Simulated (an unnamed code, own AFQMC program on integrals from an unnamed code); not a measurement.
# WO (singlet): AFQMC on the coupled-cluster ladder at distance W1–O2 = 1.480 Å, def2-SVP

How near does AFQMC come to the top of the ladder for WO (singlet)?

Method: def2-SVP, frozen cores; program: unnamed code, Gaussian basis, and an in-house AFQMC program on its integrals; all values are calculated.

To be run: PBE (unrestricted); r2SCAN (unrestricted); PBE0 (unrestricted); B3LYP (unrestricted); wB97M-V (unrestricted); B2PLYP (unrestricted); CCSD(T) on RHF; CCSDT(Q) on RHF; Phaseless AFQMC, CISD trial on RHF; Phaseless AFQMC, CISD trial on RHF; Free-projection AFQMC, first-order trial on RHF; UHF; CCSD(T) on UHF; CCSDT(Q) on UHF; Phaseless AFQMC, CISD trial on UHF; Phaseless AFQMC, CISD trial on UHF; Free-projection AFQMC, first-order trial on UHF; Phaseless AFQMC, single-determinant trial on UHF.

14 further runs of the same task are left out: 3 for a known fault of the program, 11 that didn't finish. Runs told in other sessions of the task aren't counted.

## (1) What is computed

The geometry derives from a PBE0/def2-TZVP stationary point (not a proven minimum). One bond is set to the value named and the two fragments are kept rigid. No spin-orbit coupling is included. Elements past krypton take def2 core potentials.

2 atoms, charge 0, spin multiplicity 1.

Atoms are counted from 1 here; the program's logs count them from 0.

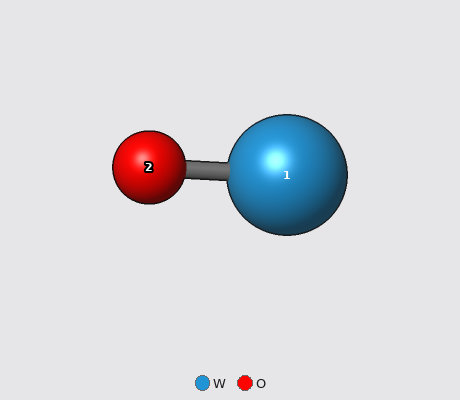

The structure; tungsten blue, oxygen red; atoms are numbered from 1 in the order of the file.

Geometry (Å):

```xyz
2

W     0.0000    0.0000    0.0000
O     0.0000    0.0000    1.4800
```

## (2) PBE (unrestricted)

The input, in.yaml:

```yaml
crystal:
  periodic: [false, false, false]
  atoms:
    - {symbol: W, position_ang: [0.000000, 0.000000, 0.000000]}
    - {symbol: O, position_ang: [0.000000, 0.000000, 1.480000]}
basis:
  gaussian: {orbitals: def2-SVP}
magnetization: {spin_polarized: true, initial_magnetization: 0}
hamiltonian: {xc: {name: PBE}}
output: {orbitals: {seedname: orbitals}}
```

Started as:

```sh
dft run in.yaml --threads 1 --pin off --events-out ev --progress --plain --max-ram 1382MiB
```

The log of the run:

```text
Functional definition: PBE
  name "PBE"
  cite "Perdew, Burke & Ernzerhof, Phys. Rev. Lett. 77, 3865 (1996) doi:10.1103/PhysRevLett.77.3865"
  parent pbe
  parameter kappa = 0.804
  parameter beta = 0.06672455060314922
  exchange = pbe_x(kappa = kappa, mu = beta*pi^2/3)
  correlation = pbe_c(beta = beta)
450 factors; their error is unknown
mean field evaluation 1: about -3859.4714 eV, gradient 4.3e1 eV
mean field evaluation 2: about -3762.9932 eV, gradient 1.5e2 eV
mean field evaluation 4: about -3865.4938 eV, gradient 7.5e0 eV
mean field evaluation 8: about -3865.7845 eV, gradient 1.2e-1 eV
mean field evaluation 16: about -3865.7405 eV, gradient 6.4e-4 eV
mean field evaluation 32: about -3865.7807 eV, gradient 4.9e-1 eV
mean field evaluation 64: about -3866.3854 eV, gradient 1.3e-2 eV
mean field evaluation 96: about -3865.7405 eV, gradient 1.3e-5 eV
mean field evaluation 128: about -3864.8374 eV, gradient 3.3e-1 eV
mean field -3866.38021403 eV, -142.0868521388 hartree, gradient 2.8e-5 eV, S^2 1.000377; 9 other end points of the search recorded, 0 dependent functions left out
reference -3866.38024725 eV, -142.0868533596 hartree; 11, 11 occupied and 35, 35 virtual orbitals, 450 factors
Total energy: -3866.38024725 eV, -142.0868533596 hartree
```

Wall time 8.5 s (1 thread of AMD EPYC 7R13 (Zen 3), shared host).

From the report: ⟨S²⟩ of the determinant 1.000 (pure singlet: 0.00). The determinant of PBE (⟨S²⟩ 1.00) is far from a pure spin state, so its energy mixes those of several spin states; that is harmless only where they are near-degenerate.

## (3) r2SCAN (unrestricted)

in.yaml, as its differences from that of step 2:

```diff
@@ -8,3 +8,2 @@
 magnetization: {spin_polarized: true, initial_magnetization: 0}
-hamiltonian: {xc: {name: PBE}}
-output: {orbitals: {seedname: orbitals}}
+hamiltonian: {xc: {name: r2SCAN}}
```

Launched as before.

The log of the run, cut to the lines that bear on the results:

```text
Functional definition: r2SCAN
  name "r2SCAN"
  cite "Furness, Kaplan, Ning, Perdew & Sun, J. Phys. Chem. Lett. 11, 8208 (2020) doi:10.1021/acs.jpclett.0c02405"
  cite "Furness, Kaplan, Ning, Perdew & Sun, J. Phys. Chem. Lett. 11, 9248 (2020) doi:10.1021/acs.jpclett.0c03077"
  parent r2scan
[...]
450 factors; their error is unknown
[...]
mean field -3867.19936283 eV, -142.1169553020 hartree, gradient 1.1e-5 eV, S^2 1.001240; 11 other end points of the search recorded, 0 dependent functions left out
reference -3867.19938239 eV, -142.1169560208 hartree; 11, 11 occupied and 35, 35 virtual orbitals, 450 factors
Total energy: -3867.19938239 eV, -142.1169560208 hartree
```

Run time: 16 s. Hardware: 1 thread of AMD EPYC 7R13 (Zen 3), shared host.

From the report: ⟨S²⟩ of the determinant 1.001 (pure singlet: 0.00). The determinant of r2SCAN (⟨S²⟩ 1.00) is far from a pure spin state, so its energy mixes those of several spin states; that is harmless only where they are near-degenerate.

## (4) PBE0 (unrestricted)

in.yaml, as its differences from that of step 3:

```diff
@@ -8,2 +8,3 @@
 magnetization: {spin_polarized: true, initial_magnetization: 0}
-hamiltonian: {xc: {name: r2SCAN}}
+hamiltonian: {xc: {name: PBE0}}
+output: {orbitals: {seedname: orbitals}}
```

Same command.

The log of the run, cut to the lines that bear on the results:

```text
Functional definition: PBE0
  name "PBE0"
  cite "Adamo & Barone, J. Chem. Phys. 110, 6158 (1999) doi:10.1063/1.478522"
  cite "Perdew, Burke & Ernzerhof, Phys. Rev. Lett. 77, 3865 (1996) doi:10.1103/PhysRevLett.77.3865"
  parent pbe
[...]
443 factors; integrals over basis functions are off by at most 1.1e-3 eV
[...]
mean field -3864.73421965 eV, -142.0263629611 hartree, gradient 6.9e-5 eV, S^2 1.000837; 7 other end points of the search recorded, 0 dependent functions left out
reference -3864.73424516 eV, -142.0263638987 hartree; 11, 11 occupied and 35, 35 virtual orbitals, 443 factors
Total energy: -3864.73424516 eV, -142.0263638987 hartree
```

Wall time 3.6 s (1 thread of AMD EPYC 7R13 (Zen 3), shared host).

From the report: ⟨S²⟩ of the determinant 1.001 (pure singlet: 0.00). The determinant of PBE0 (⟨S²⟩ 1.00) is far from a pure spin state, so its energy mixes those of several spin states; that is harmless only where they are near-degenerate.

## (5) B3LYP (unrestricted)

in.yaml, as its differences from that of step 4:

```diff
@@ -8,3 +8,2 @@
 magnetization: {spin_polarized: true, initial_magnetization: 0}
-hamiltonian: {xc: {name: PBE0}}
-output: {orbitals: {seedname: orbitals}}
+hamiltonian: {xc: {name: B3LYP}}
```

Launched as before.

The log of the run, cut to the lines that bear on the results:

```text
Functional definition: B3LYP
  name "B3LYP"
  cite "Stephens, Devlin, Chabalowski & Frisch, J. Phys. Chem. 98, 11623 (1994) doi:10.1021/j100096a001"
  cite "Becke, Phys. Rev. A 38, 3098 (1988) doi:10.1103/PhysRevA.38.3098"
  cite "Lee, Yang & Parr, Phys. Rev. B 37, 785 (1988) doi:10.1103/PhysRevB.37.785"
  cite "Vosko, Wilk & Nusair, Can. J. Phys. 58, 1200 (1980) doi:10.1139/p80-159"
[...]
443 factors; integrals over basis functions are off by at most 1.1e-3 eV
[...]
mean field -3867.93768032 eV, -142.1440879696 hartree, gradient 2.1e-5 eV, S^2 1.000633; 5 other end points of the search recorded, 0 dependent functions left out
reference -3867.93785521 eV, -142.1440943967 hartree; 11, 11 occupied and 35, 35 virtual orbitals, 443 factors
Total energy: -3867.93785521 eV, -142.1440943967 hartree
```

Run time: 3.8 s. Hardware: 1 thread of AMD EPYC 7R13 (Zen 3), shared host.

From the report: ⟨S²⟩ of the determinant 1.001 (pure singlet: 0.00). The determinant of B3LYP (⟨S²⟩ 1.00) is far from a pure spin state, so its energy mixes those of several spin states; that is harmless only where they are near-degenerate.

## (6) wB97M-V (unrestricted)

in.yaml, as its differences from that of step 5:

```diff
@@ -8,2 +8,3 @@
 magnetization: {spin_polarized: true, initial_magnetization: 0}
-hamiltonian: {xc: {name: B3LYP}}
+hamiltonian: {xc: {name: wB97M-V}}
+output: {orbitals: {seedname: orbitals}}
```

Same command.

The log of the run, cut to the lines that bear on the results:

```text
Functional definition: wB97M-V
  name "wB97M-V"
  cite "Mardirossian & Head-Gordon, J. Chem. Phys. 144, 214110 (2016) doi:10.1063/1.4952647"
  cite "Becke, J. Chem. Phys. 107, 8554 (1997) doi:10.1063/1.475007"
  cite "Vydrov & Van Voorhis, J. Chem. Phys. 133, 244103 (2010) doi:10.1063/1.3521275"
  # Of w^i u^j: cxij and so on, Table III.
[...]
  gx(w, u) = 1 - cx + cx01*u + cx10*w
  gss(w, u) = css00 + css04*u^4 + css10*w + css20*w^2 + css43*w^4*u^3
  gos(w, u) = cos00 + cos10*w + (cos20 + cos21*u)*w^2 + (cos60 + cos61*u)*w^6
[...]
      + integral(e_c_pw_mod_opposite_spin*gos(b97_w_opposite, b97_u_opposite)) + vv10(b, c)
443 factors; integrals over basis functions are off by at most 1.1e-3 eV
97 factors; integrals over basis functions are off by at most 8.9e-4 eV
[...]
mean field -3864.02360502 eV, -142.0002483552 hartree, gradient 4.6e-5 eV, S^2 1.000589; 6 other end points of the search recorded, 0 dependent functions left out
reference -3864.02364520 eV, -142.0002498317 hartree; 11, 11 occupied and 35, 35 virtual orbitals, 443 factors
Total energy: -3864.02364520 eV, -142.0002498317 hartree
```

Run time: 14 s. Hardware: 1 thread of AMD EPYC 7R13 (Zen 3), shared host; peak memory 0.25 GiB.

From the report: ⟨S²⟩ of the determinant 1.001 (pure singlet: 0.00). The determinant of wB97M-V (⟨S²⟩ 1.00) is far from a pure spin state, so its energy mixes those of several spin states; that is harmless only where they are near-degenerate.

## (7) B2PLYP (unrestricted)

in.yaml, as its differences from that of step 6:

```diff
@@ -8,3 +8,3 @@
 magnetization: {spin_polarized: true, initial_magnetization: 0}
-hamiltonian: {xc: {name: wB97M-V}}
-output: {orbitals: {seedname: orbitals}}
+hamiltonian: {xc: {name: B2PLYP}}
+correlation: {electrons: outside_noble_gas}
```

Launched as before.

The log of the run, cut to the lines that bear on the results:

```text
Functional definition: B2PLYP
  name "B2PLYP"
  cite "Grimme, J. Chem. Phys. 124, 034108 (2006) doi:10.1063/1.2148954"
  cite "Becke, Phys. Rev. A 38, 3098 (1988) doi:10.1103/PhysRevA.38.3098"
  cite "Lee, Yang & Parr, Phys. Rev. B 37, 785 (1988) doi:10.1103/PhysRevB.37.785"
[...]
443 factors; integrals over basis functions are off by at most 1.1e-3 eV
[...]
mean field -3856.94967478 eV, -141.7402862139 hartree, gradient 1.2e-6 eV, S^2 1.001526; 8 other end points of the search recorded, 0 dependent functions left out
5 core orbitals not correlated: weight in the atoms' cores, before any rotation towards them, 0.949 or more for the frozen orbitals, at most 0.040 for the correlated occupied ones
reference -3856.94978516 eV, -141.7402902701 hartree; 6, 6 occupied and 35, 35 virtual orbitals, 443 factors
second order -11.58799252 eV of doubles, -0.00000000 eV of singles
Total energy: -3860.07854314 eV, -141.8552700052 hartree
```

Run time: 5.5 s. Hardware: 1 thread of AMD EPYC 7R13 (Zen 3), shared host.

From the report: ⟨S²⟩ of the determinant 1.002 (pure singlet: 0.00). The determinant of B2PLYP (⟨S²⟩ 1.00) is far from a pure spin state, so its energy mixes those of several spin states; that is harmless only where they are near-degenerate.

## (8) CCSD(T) on RHF

The input, in.yaml:

```yaml
crystal:
  periodic: [false, false, false]
  atoms:
    - {symbol: W, position_ang: [0.000000, 0.000000, 0.000000]}
    - {symbol: O, position_ang: [0.000000, 0.000000, 1.480000]}
basis:
  gaussian: {orbitals: def2-SVP}
magnetization: {spin_polarized: false}
correlation: {method: ccsd_t, electrons: outside_noble_gas, hamiltonian_folder: ham}
```

Same command.

The log of the run, cut to the lines that bear on the results:

```text
Functional definition: HF
  name "HF"
  cite "Fock, Z. Phys. 61, 126 (1930) doi:10.1007/BF01340294"
  parent pbe
[...]
443 factors; integrals over basis functions are off by at most 1.1e-3 eV
[...]
mean field -3837.86341479 eV, -141.0388790963 hartree, gradient 3.2e-6 eV, S^2 0.000000; 9 other end points of the search recorded, 0 dependent functions left out; unrestricted orbitals would lower it
determinant -3837.86341479 eV, -141.0388790963 hartree, with singles and doubles -3846.77624225 eV, -141.3664194640 hartree
determinant -3834.49577470 eV, -140.9151206057 hartree, with singles and doubles -3843.18224950 eV, -141.2343426667 hartree
determinant -3832.28022242 eV, -140.8337005612 hartree, with singles and doubles -3841.09596691 eV, -141.1576731956 hartree
determinant -3825.56674103 eV, -140.5869846706 hartree, with singles and doubles -3834.11563483 eV, -140.9011507233 hartree
5 core orbitals not correlated: weight in the atoms' cores, before any rotation towards them, 0.936 or more for the frozen orbitals, at most 0.051 for the correlated occupied ones
reference -3837.86341479 eV, -141.0388790963 hartree; 6, 6 occupied and 35, 35 virtual orbitals, 443 factors
second order -9.19355058 eV of doubles, -0.00000000 eV of singles
cycle   1  -8.91496267 eV  change   -2.1e-3 eV  update   3.1e-3
[...]
cycle  11  -8.91915212 eV  change   -4.3e-7 eV  update   6.1e-6
perturbative correction -0.42453521 eV, -0.0156013813 hartree
Total energy: -3847.20710212 eV, -141.3822532723 hartree
```

Wall time 1.2 s (1 thread of AMD EPYC 7R13 (Zen 3), shared host).

From the report: correlation -9.3437 eV; T1 0.027; largest double amplitude 0.10.

This run also writes the integrals to the folder ham.

## (9) CCSDT(Q) on RHF

in.yaml, as its differences from that of step 8:

```diff
@@ -8,2 +8,2 @@
 magnetization: {spin_polarized: false}
-correlation: {method: ccsd_t, electrons: outside_noble_gas, hamiltonian_folder: ham}
+correlation: {method: ccsdt_q, electrons: outside_noble_gas}
```

Same command.

The log of the run, cut to the lines that bear on the results:

```text
Functional definition: HF
  name "HF"
  cite "Fock, Z. Phys. 61, 126 (1930) doi:10.1007/BF01340294"
  parent pbe
[...]
810 factors; integrals over basis functions are off by at most 1.9e-7 eV
[...]
mean field -3837.86356557 eV, -141.0388846372 hartree, gradient 3.2e-6 eV, S^2 0.000000; 9 other end points of the search recorded, 0 dependent functions left out; unrestricted orbitals would lower it
determinant -3837.86356557 eV, -141.0388846372 hartree, with singles and doubles -3846.77640909 eV, -141.3664255953 hartree
determinant -3834.49594282 eV, -140.9151267840 hartree, with singles and doubles -3843.18249051 eV, -141.2343515237 hartree
determinant -3832.28036830 eV, -140.8337059221 hartree, with singles and doubles -3841.09614093 eV, -141.1576795907 hartree
determinant -3825.56691598 eV, -140.5869910999 hartree, with singles and doubles -3834.11582006 eV, -140.9011575303 hartree
5 core orbitals not correlated: weight in the atoms' cores, before any rotation towards them, 0.936 or more for the frozen orbitals, at most 0.051 for the correlated occupied ones
reference -3837.86356557 eV, -141.0388846372 hartree; 6, 6 occupied and 35, 35 virtual orbitals, 810 factors
second order -9.19360476 eV of doubles, -0.00000000 eV of singles
cycle   1  -8.27398019 eV  change    9.2e-1 eV  update   1.7e-1
[...]
cycle   8  -9.35769342 eV  change   -4.2e-7 eV  update   3.6e-7
perturbative correction -0.03048806 eV, -0.0011204154 hartree
Total energy: -3847.25174704 eV, -141.3838939429 hartree
```

Run time: 18 s. Hardware: 1 thread of AMD EPYC 7R13 (Zen 3), shared host; peak memory 0.38 GiB.

From the report: correlation -9.3882 eV; T1 0.025; largest double amplitude 0.19.

## (10) Phaseless AFQMC, CISD trial on RHF

It reads the integrals that the CCSD(T) run on this determinant wrote.

Started as:

```sh
afqmc ham --method phaseless --trial cisd --walkers 60 --populations 1 --least-time 40 --time-step 0.005 --steps-per-block 50 --equilibration-blocks 40 --max-blocks 300 --target-error 0.00042 --factor-cut 1e-05 --seed 2153 --release-times 0.24,0.6,1.2,2,3,4.2 --release-step 0.04 --release-every 4 --taylor-order 6
```

The log of the run:

```text
orbitals 41  electrons 6 6  factors 340 of 443
reference energy -141.03887910 Eh
CCSD correlation -0.32777273 Eh in 17 cycles, weight of the determinant in the CISD state 0.8523
energy of the start -141.366652 Eh
 block  time / (1/Eh)  mean weight  energy / Eh
     1     0.250  0.9981  -141.364756
     2     0.500  1.0025  -141.367069
     3     0.750  1.0018  -141.375419
     4     1.000  1.0000  -141.379474
     5     1.250  1.0006  -141.372729
     6     1.500  1.0000  -141.370198
     7     1.750  1.0005  -141.369353
     8     2.000  0.9995  -141.369920
     9     2.250  1.0030  -141.371046
    10     2.500  1.0011  -141.374372
    17     4.250  0.9983  -141.375172
    25     6.250  1.0008  -141.374393
    33     8.250  0.9998  -141.376884
    41    10.250  1.0032  -141.370206
    49    12.250  1.0016  -141.388001
    57    14.250  1.0017  -141.369634
    65    16.250  0.9995  -141.389799
    73    18.250  0.9985  -141.383478
    81    20.250  1.0041  -141.382351
    89    22.250  1.0009  -141.376213
    97    24.250  1.0032  -141.373921
   105    26.250  0.9983  -141.369805
   113    28.250  0.9993  -141.403105
   121    30.250  1.0014  -141.390686
   129    32.250  0.9984  -141.382950
   137    34.250  1.0013  -141.366449
   145    36.250  0.9993  -141.373680
   153    38.250  1.0020  -141.398018
   161    40.250  1.0011  -141.393805
   169    42.250  0.9996  -141.371177
   177    44.250  0.9955  -141.386029
   185    46.250  1.0015  -141.380958
   193    48.250  1.0024  -141.366333
   201    50.250  0.9980  -141.373877
   209    52.250  0.9975  -141.371634
   217    54.250  0.9995  -141.372273
   225    56.250  1.0009  -141.403259
   233    58.250  1.0009  -141.391245
   241    60.250  0.9997  -141.366284
   249    62.250  0.9985  -141.365874
   257    64.250  1.0004  -141.380747
   265    66.250  1.0006  -141.389762
   273    68.250  0.9984  -141.381475
   281    70.250  0.9981  -141.376500
   289    72.250  1.0008  -141.379144
   297    74.250  1.0050  -141.381708
   305    76.250  1.0013  -141.383344
   313    78.250  0.9999  -141.387938
   321    80.250  1.0001  -141.380744
   329    82.250  1.0013  -141.375571
   337    84.250  1.0008  -141.386077
blocks merged  error / Eh  count
     1  0.000672  300
     2  0.000791  150
     4  0.000917  75
     8  0.000965  37
    16  0.000902  18
    32  0.000982  9
released: time / (1/Eh)  energy / Eh  error  mean overlap
  0.24  -141.383625  0.001103  1.0090
  0.60  -141.385754  0.001173  0.9993
  1.20  -141.386996  0.001393  1.0010
  2.00  -141.382275  0.001920  1.0046
  3.00  -141.384747  0.002494  1.0006
  4.20  -141.384620  0.002991  1.0033
energy -141.383728 +/- 0.000965 Eh
```

Energy -3847.2472 ± 0.0263 eV. Caveats: constraint bias not in the error; error above the target.

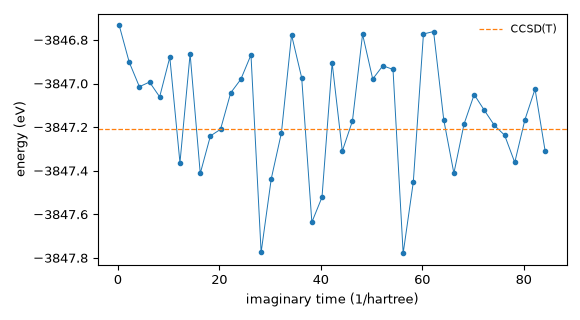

Block energies along the walk.

## (11) Phaseless AFQMC, CISD trial on RHF (settings varied)

It reads the integrals that the CCSD(T) run on this determinant wrote.

Started as:

```sh
afqmc ham --method phaseless --trial cisd --walkers 20 --populations 1 --least-time 40 --time-step 0.02 --steps-per-block 25 --equilibration-blocks 12 --max-blocks 120 --target-error 0.00084 --factor-cut 1e-05 --seed 4987 --release-times 0.2,0.4 --release-step 0.02 --release-every 2 --taylor-order 8
```

The log of the run:

```text
orbitals 41  electrons 6 6  factors 340 of 443
reference energy -141.03887910 Eh
CCSD correlation -0.32777273 Eh in 17 cycles, weight of the determinant in the CISD state 0.8523
energy of the start -141.366652 Eh
 block  time / (1/Eh)  mean weight  energy / Eh
     1     0.500  0.9962  -141.365765
     2     1.000  1.0051  -141.384986
     3     1.500  0.9796  -141.374700
     4     2.000  0.9890  -141.369980
     5     2.500  1.0045  -141.369879
     6     3.000  0.9960  -141.385017
     7     3.500  0.9946  -141.372586
     8     4.000  0.9876  -141.363257
     9     4.500  0.9992  -141.368108
    10     5.000  1.0003  -141.375816
    13     6.500  0.9869  -141.383130
    16     8.000  1.0159  -141.419024
    19     9.500  1.0260  -141.408934
    22    11.000  0.9929  -141.358068
    25    12.500  1.0073  -141.385805
    28    14.000  0.9926  -141.369940
    31    15.500  1.0036  -141.380948
    34    17.000  0.9894  -141.408591
    37    18.500  1.0093  -141.385872
    40    20.000  0.9919  -141.361820
    43    21.500  1.0014  -141.379441
    46    23.000  1.0015  -141.394470
    49    24.500  1.0094  -141.387009
    52    26.000  0.9730  -141.374437
    55    27.500  1.0044  -141.354147
    58    29.000  0.9935  -141.378748
    61    30.500  1.0100  -141.429914
    64    32.000  1.0060  -141.363898
    67    33.500  1.0196  -141.464666
    70    35.000  0.9898  -141.363700
    73    36.500  1.0126  -141.385825
    76    38.000  1.0127  -141.363624
    79    39.500  1.0000  -141.387466
    82    41.000  1.0201  -141.374326
    85    42.500  1.0092  -141.388371
    88    44.000  1.0084  -141.386100
    91    45.500  0.9966  -141.368076
    94    47.000  0.9991  -141.369997
    97    48.500  0.9839  -141.363158
   100    50.000  0.9469  -141.373785
   103    51.500  1.0259  -141.405616
   106    53.000  0.9901  -141.389906
   109    54.500  0.9953  -141.392081
   112    56.000  0.9881  -141.406057
   115    57.500  1.0176  -141.380324
   118    59.000  1.0132  -141.367673
   121    60.500  0.9793  -141.379176
   124    62.000  0.9999  -141.373370
   127    63.500  0.9931  -141.367993
   130    65.000  0.9797  -141.443029
blocks merged  error / Eh  count
     1  0.001775  120
     2  0.001844  60
     4  0.001667  30
     8  0.001595  15
released: time / (1/Eh)  energy / Eh  error  mean overlap
  0.20  -141.384451  0.002065  0.9946
  0.40  -141.382622  0.001766  1.0066
energy -141.385244 +/- 0.001844 Eh
```

Energy -3847.2885 ± 0.0502 eV. Caveats: constraint bias not in the error; error above the target.

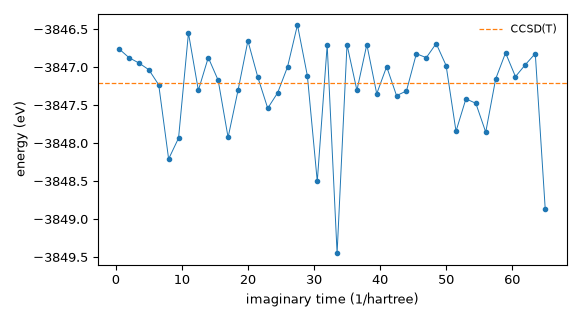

Block energies along the walk.

[end of part 1 of 2]
